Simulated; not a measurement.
# Charge state −1 of N_O in YOF (R-3m), part 2 of 2

One charge state (−1) of a substitutional impurity in YOF (R-3m), run in a cell of 36 host atoms with 1 O taken out and 1 N put in.

Plane-wave PAW DFT, LDA; relaxation and single points of a defect supercell at fixed charge in a uniform background.

So far: The starting structure; Relaxation, LDA.

## Step 3: Levels and charges at this geometry

Level of this step: plane-wave PAW DFT, LDA; single point of a charged defect supercell on the structure relaxed with LDA.

Defect states can disperse in a cell of this size, so the energy is taken again at a 2×2×2 shifted mesh, on the relaxed structure. This run also reports how far each state near the gap is spread.

The sampling is now a 2×2×2 shifted mesh.

qm1.point/input.yaml

```yaml
crystal:
  checkpoint: "../qm1.relax.run"
  host: checkpoint
total_charge: -1
basis:
  ecutwfc: 420
  xc_grid: 2
hamiltonian:
  xc: lda
kpoints:
  mp_grid: { grid: [2, 2, 2], shift: [0.5, 0.5, 0.5] }
scf:
  occupations: { method: fermi_dirac, width: 0.01 }
  max_iter: 100
output:
  forces: true
  eigenvalues: true
  charged_corrections:
    epsilon: [3.59, 3.59, 3.34]
    static_epsilon: [12.42, 12.42, 11.52]
    defect_position: [0.189416, 0.459611, 0.863502]
  eigenstates: { localisation: true }
  populations: true
  band_densities: [{ bands: [v1, v1] }, { bands: [c1, c1] }]
  write_density: true
  write_potential: true
  volumetric_format: npy
  elf: true
checkpoint:
  write: "../qm1.point.run"
  compress: false
  write_wavefunctions: false
  write_every: 100000
```

The run is started by

```console
$ dft run input.yaml --threads 2 --pin off --max-ram 3768MiB --backend cpu --events-out ev --progress --plain --runs-dir out
```

Numbers of over 12 decimals in the logs are rounded to 6 here.

The program printed:

```text
[...]
crystal.checkpoint: the structure is that of <dir>, a `relax` run, at its step 7: its result, under lda at a charge of -1 e; 36 atoms read, 0 with a starting moment; no density is read with it (checkpoint.read); crystal.structure_sha256 for this input is
[...]
Crystal: 36 atoms, lattice volume = 449.439 Å³
Basis set: ecut = 420 eV, 8753 PW (Γ), exchange–correlation on 100×150×90 points (8 copies of the dense FFT grid, shifted against one another)
Bands: 180, of which v1, the nominal top of the filled ones, is band 144 counted from 1 (143 counted from 0)
Symmetry: 1 space group operations
[...]
k-points: 4 of 8 (time reversal used)
[...]
SCF iter   1: F=—  HF=-61021.698482 eV  |F-HF|=—  |Δ(HF+E_count)|=         —  Δρ=2.71e-2  dr2=2.58e0  ethr=1.77e-3  ⟨swp⟩=5.5  Hψ=2492  notcnv=0  defer=60
[...]
SCF iter   9: F=-61020.985550 eV  HF=-61020.985550 eV  |F-HF|=1.47e-8  |Δ(HF+E_count)|=   2.57e-7  Δρ=3.97e-6  dr2=6.20e-8  ethr=3.47e-11  ⟨swp⟩=18.0  Hψ=5179  notcnv=0
SCF 1 converged in 9 iterations: F = -61020.985550 eV  dr2 = 6.20e-8
[...]
SCF converged after 9 iterations
Free energy (F): -61020.985550 eV
[...]
Internal energy: -61020.985550 eV  (E = F + TS)
E sigma→0 (E₀):  -61020.985550 eV
Fermi energy:    11.566776 eV
[...]
--- Forces (eV/Å), atoms counted from 1 ---
  atom   1  Y     -0.14856605    -0.06115885     0.07476324
  atom   2  Y      0.19936018     0.09321533    -0.09981604
  [... 1 atom left out ...]
  atom   4  O      0.08843593     0.08795459    -0.04192650
  [... 2 atoms left out ...]
  atom   7  Y     -0.25101261    -0.01338953     0.11661263
  atom   8  Y      0.19772028     0.13137541    -0.05016947
  atom   9  N     -0.17515356    -0.19313814     0.02148745
  [... 2 atoms left out ...]
  atom  12  F     -0.03250609     0.01898650     0.00904069
  [... 5 atoms left out ...]
  atom  18  F     -0.07553094     0.03374567    -0.01962211
  [... 7 atoms left out ...]
  atom  26  Y      0.23294245     0.07507377    -0.02177302
  [... 1 atom left out ...]
  atom  28  O      0.14061799     0.11843428    -0.04563176
  [... 1 atom left out ...]
  atom  30  F     -0.07788207     0.01728911     0.01131484
  [... 6 atoms left out ...]
  max |Σ_I F_I| component: 1.54e-5 eV/Å
[...]
F Makov-Payne    = n/a  (the rows are of the electrons' constant alone; dft place-levels tells what screens the charge)
[...]
--- Band table (eV) ---
[...]
[... further k-points left out ...]
--- Löwdin populations: 36 sites ---
  site symbol       q [e]
     0      Y      9.9153
     1      Y      9.9879
  [... 1 atom left out ...]
     3      O      6.6304
  [... 2 atoms left out ...]
     6      Y      9.9894
     7      Y      9.9837
     8      N      5.7057
  [... 2 atoms left out ...]
    11      F      7.4278
  [... 5 atoms left out ...]
    17      F      7.4225
  [... 7 atoms left out ...]
    25      Y      9.9759
  [... 1 atom left out ...]
    27      O      6.6318
  [... 1 atom left out ...]
    29      F      7.4226
  [... 6 atoms left out ...]
  spilling = 0.003045 (of n_electrons = 288.000000)
--- Band densities, each state counted as filled ---
  window                                       electrons  max residual (eV)  cut levels
  bands: [v1, v1]                               2.000000             1.8e-9           0
  bands: [c1, c1]                               2.000000             2.2e-4           0
```

The job ended after 83 s (2 threads of Arm Neoverse N1, shared host; peak memory 1.1 GiB; 2.6 min of CPU time).

In the SCF lines HF is the Harris–Foulkes energy and dr2 the Hartree energy of the density residual, in eV; the loop may stop once dr2 is under the threshold and the program's other checks hold. Hψ counts applications of the Hamiltonian.

Under LDA at a 2×2×2 shifted mesh the largest force component on this structure is 0.25 eV/Å, so it isn't at rest in these settings.

From eigenstates.tsv, first k-point; energies on the run's zero. The participation number counts the atoms that a state is spread over, of 36; bands count from 0.

```
spin  band  energy (eV)  occupation  participation  largest share on  share
both   138        8.157        2.00           12.2                O4   0.12
both   139        8.178        2.00           11.1               O27   0.16
both   140        8.266        2.00           13.8               O33   0.12
both   141        9.422        2.00            2.4                N9   0.63
both   142        9.468        2.00            2.6                N9   0.60
both   143        9.579        2.00            2.3                N9   0.65
both   144       13.653        0.00           29.0               Y14   0.05
both   145       14.080        0.00           25.2               Y14   0.07
both   146       14.120        0.00           28.0                Y1   0.06
both   147       14.216        0.00           27.0                N9   0.06
both   148       14.289        0.00           27.8               Y14   0.06
```

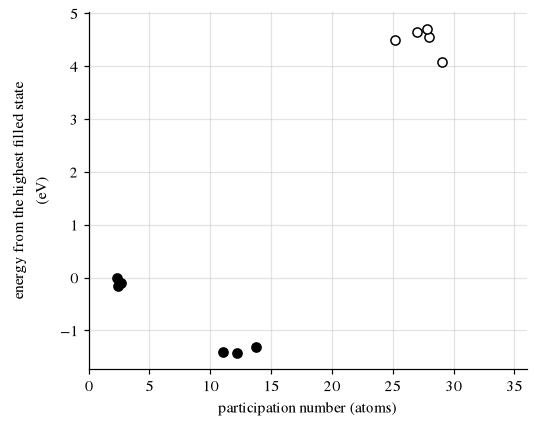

States next to the filling edge at the first k-point: energy against spread. Filled marks are occupied, open marks empty.

Under LDA at the first k-point of a 2×2×2 shifted mesh, the highest filled state is spread over 2 of 36 atoms, and the lowest empty one, 4.07 eV above it, is spread over 29 of 36 atoms.

Löwdin populations of the atoms near the centre, and their excess over far atoms of the same element, which can also hold differences between inequivalent host sites (the log counts sites from 0):

```
atom  distance from the centre (Å)  electrons  excess
  N9                          0.02      5.706       -
  Y2                          2.16      9.988   0.075
 Y26                          2.18      9.976   0.063
  Y7                          2.19      9.989   0.077
  Y8                          2.20      9.984   0.071
 F12                          2.73      7.428  -0.003
 F18                          2.74      7.422  -0.009
 F30                          2.75      7.423  -0.008
```

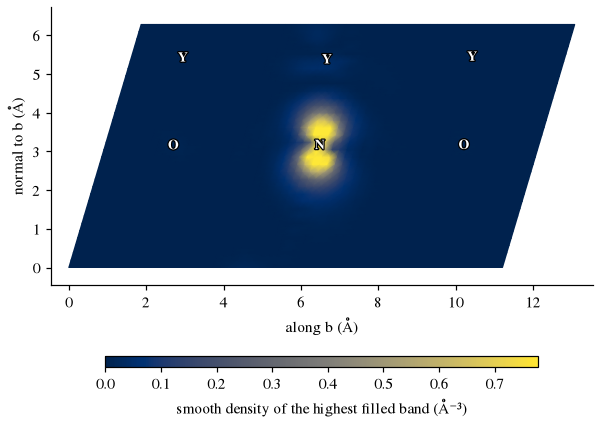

Smooth density of the highest filled band in the bc plane at fractional x = 0.189, through the centre, with atoms of Y and O and N within 0.45 Å of it.

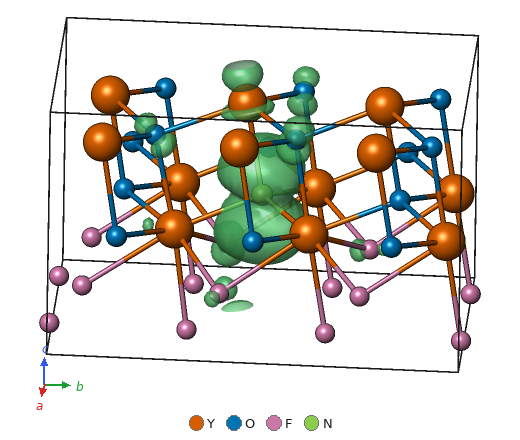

Surface of smooth density of the highest filled band = 0.035 Å⁻³, which holds about 70 % of the integral of its size. Bonds to atoms that aren't drawn are left out.

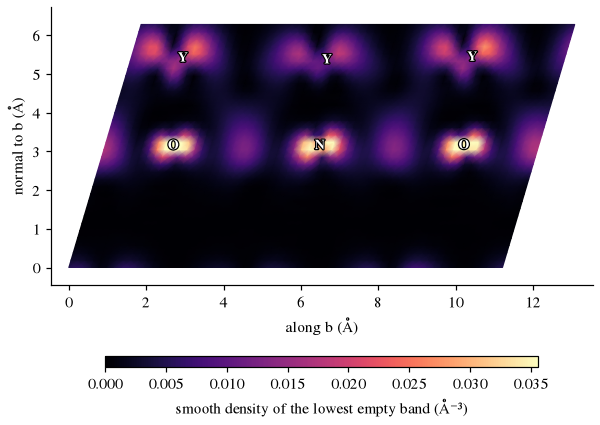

Smooth density of the lowest empty band in the bc plane at fractional x = 0.189, through the centre, with atoms of Y and O and N within 0.45 Å of it.

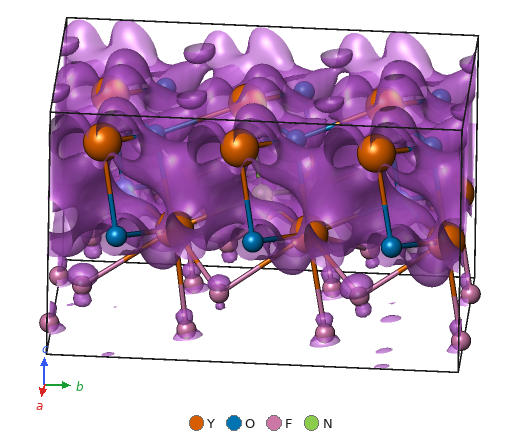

Surface of smooth density of the lowest empty band = 0.0067 Å⁻³, which holds about 70 % of the integral of its size. Bonds to atoms that aren't drawn are left out.

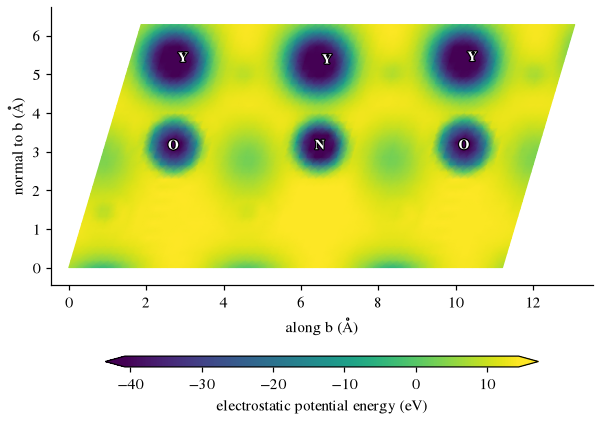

Electrostatic potential energy in the bc plane at fractional x = 0.189, through the centre, with atoms of Y and O and N within 0.45 Å of it. With pseudopotentials it is smooth inside the atoms' cores, unlike the true potential.

From the caveats of place-levels on the LDA run of this state at a 2×2×2 shifted mesh, each cut to its opening words:

- charge −1: how wide its charge is, is not read beside other atoms or cores, and a band state would take no correction
- charge −1: its displacements don't fall off away from the defect: farther atoms stand 0.026 Å off the host's places

## Step 4: Summary of results

| Quantity | Value |
| --- | --- |
| charge | −1 |
| total moment | none, the run has no spin polarisation |
| energy gained in the first finished relaxation of this state as set up | 1.28 eV, from the randomly displaced start |
| largest displacement from the ideal sites | 0.09 Å |
| neighbours of N9 | Y 2.16, Y 2.18, Y 2.19, Y 2.20, F 2.74, F 2.75, F 2.75, O 2.79, O 2.80 Å |
| correction by place-levels, image charge and alignment (LDA) | 0.18 eV |
| move of N9 off its site | 0.01 Å |
| highest filled state at the first k-point | spread over 2 of 36 atoms |
| lowest empty state at the first k-point | 4.07 eV above it, spread over 29 of 36 atoms |

**Reading.** At charge −1 the cell relaxes by 1.28 eV from its start (a figure that depends in part on that start) in its first finished relaxation; after the last one (LDA) atoms stand up to 0.09 Å from the ideal sites; at the first k-point the highest filled state is spread over 2 of 36 atoms and the lowest empty one lies 4.07 eV above it. place-levels (LDA) holds charge −1 at 0 μB, and puts (0/−1) at 1.22 eV above the valence top, with a gap of 4.95 eV. The energy fell by 1.279 eV from the randomly displaced start; against the sites as typed, F30 ends farthest off, by 0.09 Å, once the mean shift is taken out. Keep in mind: the images are only 6.6 Å apart; LDA makes the gap too small and tends to spread out bound carriers; force components of up to 0.25 eV/Å remain in a run at the final settings.

[Logs are printed without paths, hosts, clocks, repeated set-up lines and the standing remarks that a program may print on its own settings, such as how far it seeks lower states.]

[Hosts, paths, dates, database ids (printed as entryN), source tags and the programs' standing remarks are cut or masked in the printed files.]

[A defect's name tells the site on which it was built; relaxed atoms can leave that site.]

[For some hosts the program warned that the k-mesh of the response run may be too coarse for force constants and the static dielectric constant; such warnings are not shown here.]
